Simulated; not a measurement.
# SiH₃+ (singlet): correlated methods under varied settings at distance Si1–H3 = 2.754 Å

What do other methods and options give for SiH₃+ (singlet) at this geometry, and how long do they take?

Program: an electronic-structure code, Gaussian basis. Level of theory: the settings change from run to run. These are calculated values, not measurements.

26 further runs of the same task are left out: 6 for a known fault of the program, 1 for a mislabelled method, 15 that didn't finish, 4 set aside as unsound or not needed.

### 1 The system

The geometry derives from a PBE0/def2-TZVP stationary point (not a proven minimum). One bond is set to the value named and the two fragments are kept rigid.

4 atoms, charge 1, spin multiplicity 1.

Atoms are counted from 1 here; the program's logs count them from 0.

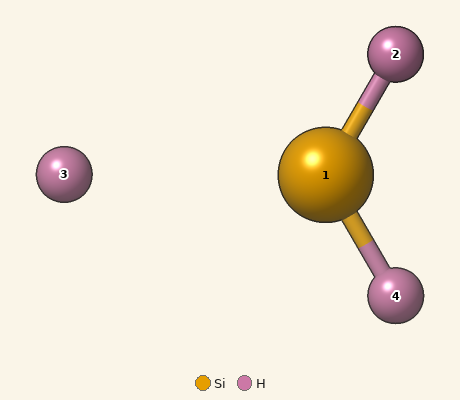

The structure; silicon amber, hydrogen pink; atoms are numbered from 1 in the order of the file.

### 2 CCSD(T) on UHF/def2-TZVP

Contents of in.yaml:

```yaml
crystal:
  periodic: [false, false, false]
  atoms:
    - {symbol: Si, position_ang: [0.021115, -0.035769, 0.000082]}
    - {symbol: H, position_ang: [1.493058, -0.021542, -0.000014]}
    - {symbol: H, position_ang: [-1.378873, 2.335838, -0.005353]}
    - {symbol: H, position_ang: [-0.702535, -1.317619, 0.003083]}
basis:
  gaussian: {orbitals: def2-TZVP}
total_charge: 1
magnetization: {spin_polarized: true, initial_magnetization: 0}
correlation: {method: ccsd_t, electrons: outside_noble_gas, diis_vectors: 12}
accuracy: high
output: {forces: true}
```

The run is started by

```bash
$ dft run in.yaml --threads 1 --pin off --events-out ev --progress --plain --max-ram 2393MiB
```

What it wrote:

```text
Functional definition: HF
  name "HF"
  cite "Fock, Z. Phys. 61, 126 (1930) doi:10.1007/BF01340294"
  parent pbe
  exchange = exact_x
  correlation = 0
890 factors; integrals over basis functions are off by at most 3.9e-9 eV
mean field evaluation 1: about -7895.9195 eV, gradient 6.7e0 eV
mean field evaluation 2: about -7895.9152 eV, gradient 6.6e0 eV
mean field evaluation 4: about -7896.5689 eV, gradient 7.5e-1 eV
mean field evaluation 8: about -7896.5744 eV, gradient 6.7e-4 eV
mean field evaluation 16: about -7896.5744 eV, gradient 4.4e-6 eV
mean field evaluation 32: about -7897.9456 eV, gradient 4.2e-5 eV
mean field evaluation 64: about -7896.5744 eV, gradient 9.1e-7 eV
mean field evaluation 96: about -7897.9107 eV, gradient 1.3e0 eV
mean field evaluation 128: about -7895.6607 eV, gradient 2.0e0 eV
mean field evaluation 160: about -7890.3180 eV, gradient 2.6e-2 eV
mean field evaluation 192: about -7884.8496 eV, gradient 1.0e0 eV
mean field evaluation 224: about -7895.2470 eV, gradient 3.7e0 eV
mean field -7897.94563825 eV, -290.2441487860 hartree, gradient 2.3e-8 eV, S^2 0.851619; 5 other end points of the search recorded, 0 dependent functions left out
determinant -7897.94563825 eV, -290.2441487860 hartree, with singles and doubles -7900.72383816 eV, -290.3462457494 hartree
determinant -7895.78400271 eV, -290.1647101450 hartree, with singles and doubles -7898.60806728 eV, -290.2684926035 hartree
determinant -7896.57435604 eV, -290.1937550940 hartree, with singles and doubles -7900.89428880 eV, -290.3525096948 hartree
5 core orbitals not correlated: weight in the atoms' cores, before any rotation towards them, 1.000 or more for the frozen orbitals, at most 0.000 for the correlated occupied ones
reference -7897.94563825 eV, -290.2441487860 hartree; 3, 3 occupied and 47, 47 virtual orbitals, 890 factors
second order -1.98837795 eV of doubles, -0.00000000 eV of singles
cycle   1  -2.73999441 eV  change   -1.8e-1 eV  update   2.3e-2
cycle   2  -2.75160483 eV  change   -1.2e-2 eV  update   9.9e-3
cycle   3  -2.76190034 eV  change   -1.0e-2 eV  update   7.1e-3
cycle   4  -2.77421535 eV  change   -1.2e-2 eV  update   5.9e-3
cycle   5  -2.79721426 eV  change   -2.3e-2 eV  update   4.8e-3
cycle   6  -2.82149787 eV  change   -2.4e-2 eV  update   2.9e-3
cycle   7  -2.82735944 eV  change   -5.9e-3 eV  update   9.9e-4
cycle   8  -2.82880488 eV  change   -1.4e-3 eV  update   3.6e-4
cycle   9  -2.82930267 eV  change   -5.0e-4 eV  update   1.2e-4
cycle  10  -2.82934706 eV  change   -4.4e-5 eV  update   3.5e-5
cycle  11  -2.82934850 eV  change   -1.4e-6 eV  update   1.3e-5
cycle  12  -2.82935749 eV  change   -9.0e-6 eV  update   5.2e-6
cycle  13  -2.82935463 eV  change    2.9e-6 eV  update   1.9e-6
cycle  14  -2.82935269 eV  change    1.9e-6 eV  update   7.2e-7
cycle  15  -2.82935411 eV  change   -1.4e-6 eV  update   3.1e-7
cycle  16  -2.82935369 eV  change    4.2e-7 eV  update   1.4e-7
cycle  17  -2.82935370 eV  change   -1.2e-8 eV  update   7.2e-8
cycle  18  -2.82935347 eV  change    2.4e-7 eV  update   4.4e-8
cycle  19  -2.82935360 eV  change   -1.3e-7 eV  update   3.4e-8
cycle  20  -2.82935339 eV  change    2.1e-7 eV  update   1.0e-7
cycle  21  -2.82935305 eV  change    3.4e-7 eV  update   5.5e-8
cycle  22  -2.82935293 eV  change    1.2e-7 eV  update   2.1e-8
cycle  23  -2.82935292 eV  change    1.2e-8 eV  update   7.1e-9
cycle  24  -2.82935292 eV  change   -4.4e-9 eV  update   1.8e-9
cycle  25  -2.82935292 eV  change   6.3e-10 eV  update  6.4e-10
cycle  26  -2.82935292 eV  change   1.9e-10 eV  update  2.2e-10
cycle  27  -2.82935292 eV  change   3.3e-10 eV  update  8.8e-11
perturbative correction -0.12277581 eV, -0.0045119277 hartree
the calculation of the forces begins
Total energy: -7900.89776698 eV, -290.3526375157 hartree
Atom 0 at     0.021115    -0.035769     0.000082 Å, force    -0.937320     1.587839    -0.003639 eV/Å
Atom 1 at     1.493058    -0.021542    -0.000014 Å, force     0.082549    -0.005918     0.000010 eV/Å
Atom 2 at    -1.378873     2.335838    -0.005353 Å, force     0.889475    -1.506788     0.003453 eV/Å
Atom 3 at    -0.702535    -1.317619     0.003083 Å, force    -0.034703    -0.075133     0.000176 eV/Å
Dipole moment:    -0.022897     0.038788    -0.000089 e Å
```

It took 16 s on 1 thread of Intel Xeon Platinum 8259CL at 2.50GHz, shared host; peak memory 0.35 GiB.

From the report: ⟨S²⟩ of the determinant 0.852 (pure singlet: 0.00); correlation -2.9521 eV; T1 0.084; largest double amplitude 0.33. The determinant is far from a pure spin state, so its energy mixes those of several spin states (harmless only where they are near-degenerate, as at dissociation).

### 3 CCSD(T) on UHF/def2-SVP

Changes to in.yaml since step 2:

```diff
@@ -8,7 +8,5 @@
 basis:
-  gaussian: {orbitals: def2-TZVP}
+  gaussian: {orbitals: def2-SVP, point_charges: [{charge: -0.50, position_ang: [4.547, 0.050, -0.676]}]}
 total_charge: 1
 magnetization: {spin_polarized: true, initial_magnetization: 0}
-correlation: {method: ccsd_t, electrons: outside_noble_gas, diis_vectors: 12}
-accuracy: high
-output: {forces: true}
+correlation: {method: ccsd_t, electrons: valence}
```

Launched as before.

What it wrote:

```text
Functional definition: HF
  name "HF"
  cite "Fock, Z. Phys. 61, 126 (1930) doi:10.1007/BF01340294"
  parent pbe
  exchange = exact_x
  correlation = 0
323 factors; integrals over basis functions are off by at most 1.2e-3 eV
mean field evaluation 1: about -7894.9130 eV, gradient 5.4e0 eV
mean field evaluation 2: about -7894.9128 eV, gradient 5.4e0 eV
mean field evaluation 4: about -7895.3259 eV, gradient 3.6e-1 eV
mean field evaluation 8: about -7895.3282 eV, gradient 2.6e-6 eV
mean field evaluation 16: about -7896.7231 eV, gradient 2.9e-5 eV
mean field evaluation 32: about -7895.3287 eV, gradient 1.1e-2 eV
mean field evaluation 64: about -7896.7231 eV, gradient 6.1e-4 eV
mean field evaluation 96: about -7888.3259 eV, gradient 6.2e0 eV
mean field evaluation 128: about -7882.5163 eV, gradient 8.9e0 eV
mean field evaluation 160: about -7892.4725 eV, gradient 4.0e-3 eV
mean field -7896.72306420 eV, -290.1992200182 hartree, gradient 1.1e-6 eV, S^2 0.852938; 6 other end points of the search recorded, 0 dependent functions left out
determinant -7896.72306420 eV, -290.1992200182 hartree, with singles and doubles -7899.18522357 eV, -290.2897027060 hartree
determinant -7894.56259065 eV, -290.1198240796 hartree, with singles and doubles -7897.05780541 eV, -290.2115215308 hartree
determinant -7895.32824410 eV, -290.1479613250 hartree, with singles and doubles -7899.30340757 eV, -290.2940458879 hartree
5 core orbitals not correlated: weight in the atoms' cores, before any rotation towards them, 1.000 or more for the frozen orbitals, at most 0.000 for the correlated occupied ones
reference -7896.72306420 eV, -290.1992200182 hartree; 3, 3 occupied and 25, 25 virtual orbitals, 323 factors
second order -1.74982372 eV of doubles, -0.00000000 eV of singles
cycle   1  -2.46545351 eV  change   -3.3e-3 eV  update   8.4e-3
cycle   2  -2.47441400 eV  change   -9.0e-3 eV  update   7.6e-3
cycle   3  -2.48396502 eV  change   -9.6e-3 eV  update   6.7e-3
cycle   4  -2.51347451 eV  change   -3.0e-2 eV  update   5.9e-3
cycle   5  -2.54350551 eV  change   -3.0e-2 eV  update   3.4e-3
cycle   6  -2.55081090 eV  change   -7.3e-3 eV  update   9.7e-4
cycle   7  -2.55222773 eV  change   -1.4e-3 eV  update   3.1e-4
cycle   8  -2.55200111 eV  change    2.3e-4 eV  update   1.3e-4
cycle   9  -2.55204040 eV  change   -3.9e-5 eV  update   4.6e-5
cycle  10  -2.55206612 eV  change   -2.6e-5 eV  update   1.9e-5
cycle  11  -2.55207398 eV  change   -7.9e-6 eV  update   7.1e-6
cycle  12  -2.55207117 eV  change    2.8e-6 eV  update   3.3e-6
perturbative correction -0.10728608 eV, -0.0039426906 hartree
Total energy: -7899.38242145 eV, -290.2969495944 hartree
```

Run time: 2.1 s. Hardware: 1 thread of Intel Xeon Platinum 8259CL at 2.50GHz, shared host.

From the report: ⟨S²⟩ of the determinant 0.853 (pure singlet: 0.00); correlation -2.6594 eV; T1 0.081; largest double amplitude 0.35. The determinant is far from a pure spin state, so its energy mixes those of several spin states (harmless only where they are near-degenerate, as at dissociation).

### 4 CASSCF(2,8)/6-31++G**

Contents of in.yaml:

```yaml
crystal:
  periodic: [false, false, false]
  atoms:
    - {symbol: Si, position_ang: [0.021115, -0.035769, 0.000082]}
    - {symbol: H, position_ang: [1.493058, -0.021542, -0.000014]}
    - {symbol: H, position_ang: [-1.378873, 2.335838, -0.005353]}
    - {symbol: H, position_ang: [-0.702535, -1.317619, 0.003083]}
basis:
  gaussian: {orbitals: "6-31++G**"}
total_charge: 1
hamiltonian: {pseudopotentials: {relativity: scalar}}
correlation: {active_space: {window: {electrons: 2, orbitals: 8}}}
accuracy: high
output: {forces: true}
```

The command is unchanged.

What it wrote:

```text
Functional definition: HF
  name "HF"
  cite "Fock, Z. Phys. 61, 126 (1930) doi:10.1007/BF01340294"
  parent pbe
  exchange = exact_x
  correlation = 0
760 factors; integrals over basis functions are off by at most 3.5e-9 eV
mean field evaluation 1: about -7910.0505 eV, gradient 9.0e0 eV
mean field evaluation 2: about -7910.0525 eV, gradient 9.0e0 eV
mean field evaluation 4: about -7910.6968 eV, gradient 8.1e-1 eV
mean field evaluation 8: about -7910.7019 eV, gradient 2.2e-4 eV
mean field -7910.70186116 eV, -290.7129313315 hartree, gradient 1.9e-8 eV, S^2 0.000000; 0 other end points of the search recorded, 0 dependent functions left out
reference -7910.70186116 eV, -290.7129313315 hartree; 8, 8 occupied and 33, 33 virtual orbitals, 760 factors
state -7912.53400682 eV, -290.7802614426 hartree
the calculation of the forces begins
Total energy: -7912.53400682 eV, -290.7802614426 hartree
Relativity: scalar
Atom 0 at     0.021115    -0.035769     0.000082 Å, force    -0.640319     1.084713    -0.002486 eV/Å
Atom 1 at     1.493058    -0.021542    -0.000014 Å, force    -0.211679    -0.000891     0.000011 eV/Å
Atom 2 at    -1.378873     2.335838    -0.005353 Å, force     0.748942    -1.268722     0.002908 eV/Å
Atom 3 at    -0.702535    -1.317619     0.003083 Å, force     0.103056     0.184900    -0.000433 eV/Å
Dipole moment:    -0.009657     0.016360    -0.000037 e Å
```

Wall time 17 s (1 thread of Intel Xeon Platinum 8259CL at 2.50GHz, shared host).

From the report: 64 determinants; active occupations 1.66, 0.34, 0.00, 0.00, 0.00, 0.00, 0.00, 0.00.

### 5 CCSDT on UHF/def2-SVPD

Changes to in.yaml since step 4:

```diff
@@ -8,7 +8,7 @@
 basis:
-  gaussian: {orbitals: "6-31++G**"}
+  gaussian: {orbitals: def2-SVPD}
 total_charge: 1
-hamiltonian: {pseudopotentials: {relativity: scalar}}
-correlation: {active_space: {window: {electrons: 2, orbitals: 8}}}
-accuracy: high
+magnetization: {spin_polarized: true, initial_magnetization: 0}
+correlation: {method: ccsdt, electrons: valence}
+scf: {lower_state_search: full}
 output: {forces: true}
```

The command is unchanged.

What it wrote:

```text
Functional definition: HF
  name "HF"
  cite "Fock, Z. Phys. 61, 126 (1930) doi:10.1007/BF01340294"
  parent pbe
  exchange = exact_x
  correlation = 0
747 factors; integrals over basis functions are off by at most 2.4e-7 eV
mean field evaluation 1: about -7893.3610 eV, gradient 5.8e0 eV
mean field evaluation 2: about -7893.3609 eV, gradient 5.8e0 eV
mean field evaluation 4: about -7893.9078 eV, gradient 4.8e-1 eV
mean field evaluation 8: about -7893.9119 eV, gradient 5.0e-5 eV
mean field evaluation 16: about -7895.2468 eV, gradient 4.9e-5 eV
mean field evaluation 32: about -7893.9082 eV, gradient 4.8e-1 eV
mean field evaluation 64: about -7895.2468 eV, gradient 1.4e-3 eV
mean field evaluation 96: about -7895.2468 eV, gradient 9.1e-3 eV
mean field evaluation 128: about -7893.0910 eV, gradient 3.1e-4 eV
mean field evaluation 160: about -7887.6211 eV, gradient 2.7e-4 eV
mean field evaluation 192: about -7893.0910 eV, gradient 3.6e-3 eV
mean field evaluation 224: about -7887.6211 eV, gradient 8.3e-4 eV
mean field -7895.24679757 eV, -290.1449682201 hartree, gradient 1.0e-6 eV, S^2 0.846364; 8 other end points of the search recorded, 0 dependent functions left out
determinant -7895.24679757 eV, -290.1449682201 hartree, with singles and doubles -7897.81898631 eV, -290.2394944130 hartree
determinant -7893.09099265 eV, -290.0657438508 hartree, with singles and doubles -7895.68187822 eV, -290.1609571393 hartree
determinant -7893.91189579 eV, -290.0959114844 hartree, with singles and doubles -7897.96049359 eV, -290.2446947096 hartree
5 core orbitals not correlated: weight in the atoms' cores, before any rotation towards them, 1.000 or more for the frozen orbitals, at most 0.000 for the correlated occupied ones
reference -7895.24679757 eV, -290.1449682201 hartree; 3, 3 occupied and 40, 40 virtual orbitals, 747 factors
second order -1.81185432 eV of doubles, -0.00000000 eV of singles
cycle   1  -2.22155390 eV  change   -4.1e-1 eV  update   5.7e-2
cycle   2  -2.46556572 eV  change   -2.4e-1 eV  update   3.2e-2
cycle   3  -2.49965326 eV  change   -3.4e-2 eV  update   2.1e-2
cycle   4  -2.52761607 eV  change   -2.8e-2 eV  update   1.8e-2
cycle   5  -2.58498516 eV  change   -5.7e-2 eV  update   1.7e-2
cycle   6  -2.75434041 eV  change   -1.7e-1 eV  update   1.5e-2
cycle   7  -2.79134676 eV  change   -3.7e-2 eV  update   9.9e-3
cycle   8  -2.86244160 eV  change   -7.1e-2 eV  update   5.8e-3
cycle   9  -2.84645525 eV  change    1.6e-2 eV  update   3.2e-3
cycle  10  -2.85958826 eV  change   -1.3e-2 eV  update   1.2e-3
cycle  11  -2.85706839 eV  change    2.5e-3 eV  update   6.0e-4
cycle  12  -2.85690861 eV  change    1.6e-4 eV  update   1.8e-4
cycle  13  -2.85665986 eV  change    2.5e-4 eV  update   9.4e-5
cycle  14  -2.85684233 eV  change   -1.8e-4 eV  update   5.9e-5
cycle  15  -2.85685366 eV  change   -1.1e-5 eV  update   2.1e-5
cycle  16  -2.85687733 eV  change   -2.4e-5 eV  update   9.0e-6
cycle  17  -2.85687235 eV  change    5.0e-6 eV  update   3.7e-6
cycle  18  -2.85687605 eV  change   -3.7e-6 eV  update   1.7e-6
cycle  19  -2.85687849 eV  change   -2.4e-6 eV  update   7.8e-7
cycle  20  -2.85687976 eV  change   -1.3e-6 eV  update   3.6e-7
cycle  21  -2.85688025 eV  change   -4.9e-7 eV  update   2.0e-7
the calculation of the forces begins
Total energy: -7898.10367782 eV, -290.2499566329 hartree
Atom 0 at     0.021115    -0.035769     0.000082 Å, force    -0.892350     1.511658    -0.003464 eV/Å
Atom 1 at     1.493058    -0.021542    -0.000014 Å, force     0.229338     0.011244    -0.000036 eV/Å
Atom 2 at    -1.378873     2.335838    -0.005353 Å, force     0.783665    -1.327544     0.003042 eV/Å
Atom 3 at    -0.702535    -1.317619     0.003083 Å, force    -0.120653    -0.195358     0.000458 eV/Å
Dipole moment:    -0.017136     0.029028    -0.000067 e Å
```

Run time: 76 s. Hardware: 1 thread of Intel Xeon Platinum 8259CL at 2.50GHz, shared host; peak memory 0.59 GiB.

From the report: ⟨S²⟩ of the determinant 0.846 (pure singlet: 0.00); correlation -2.8569 eV; T1 0.124; largest double amplitude 0.48. The determinant is far from a pure spin state, so its energy mixes those of several spin states (harmless only where they are near-degenerate, as at dissociation).

### 6 The runs in one table

```csv
level,correlated,functions,energy (eV),time
CCSD(T) on UHF/def2-TZVP,outside noble gas,55,-7900.8978,16 s
CCSD(T) on UHF/def2-SVP (beside a point charge),valence,33,-7899.3824,2.1 s
"CASSCF(2,8)/6-31++G** (relativity set)",,41,-7912.5340,17 s
CCSDT on UHF/def2-SVPD,valence,48,-7898.1037,76 s
```

### 7 What came out

```
quantity                                                   value
    runs                                                       4
quickest  CCSD(T) on UHF/def2-SVP (beside a point charge), 2.1 s
 slowest                            CCSDT on UHF/def2-SVPD, 76 s
```

What this shows: Total energies in different bases, with other cores or another treatment of relativity can't be set against each other. CCSDT on UHF/def2-SVPD took 36 times as long as CCSD(T) on UHF/def2-SVP (beside a point charge); the jobs differ in more than the method.
